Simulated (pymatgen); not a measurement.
# X-ray powder lines of LiNiPO₄

LiNiPO₄ in the orthorhombic space group Pnma; a = 10.032 Å, b = 5.854 Å and c = 4.677 Å. The X-ray powder pattern was calculated from the crystal structure from 0° to 45° for Cu Kα₁ radiation (1.5406 Å) (kinematic theory, neutral, spherical atoms, B factors of 1.1 to 1.9 Å²). Lines under 1 % of the strongest are left out.

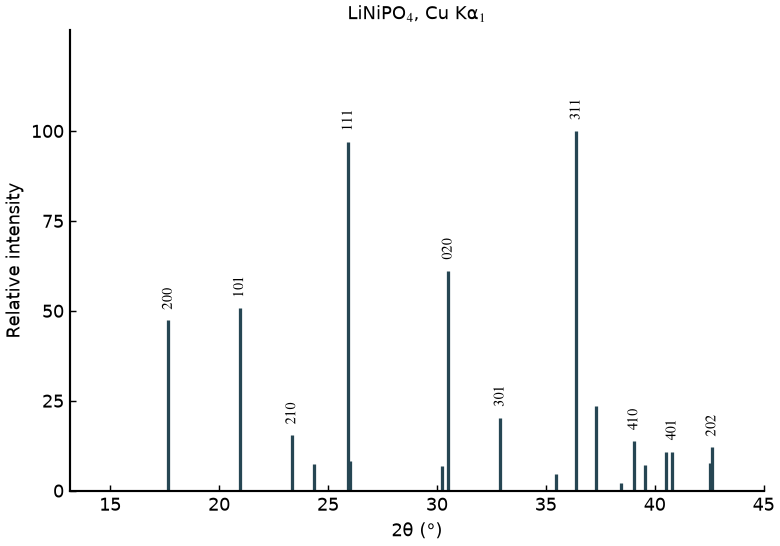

The highest line, (311), stands at 2θ = 36.39° (d = 2.467 Å). The next strongest, (111) at 25.93°, reaches 97 % of it. Towards low angles the pattern ends with (200) at 17.67°, from planes 5.016 Å apart.

The nine strongest lines:

| 2θ (°) | d (Å) | hkl | planes | relative intensity |
| --- | --- | --- | --- | --- |
| 17.67 | 5.016 | 200 | 2 | 47 |
| 20.94 | 4.239 | 101 | 4 | 51 |
| 23.34 | 3.809 | 210 | 4 | 15 |
| 25.93 | 3.433 | 111 | 8 | 97 |
| 30.52 | 2.927 | 020 | 2 | 61 |
| 32.90 | 2.720 | 301 | 4 | 20 |
| 36.39 | 2.467 | 311 | 8 | 100 |
| 37.30 | 2.409 | 121 | 8 | 24 |
| 39.04 | 2.305 | 410 | 4 | 14 |

Measured cost: 2.3 s on 1 thread of Intel Xeon 6975P-C (Granite Rapids), shared host (pymatgen, X-ray powder pattern, LiNiPO4).
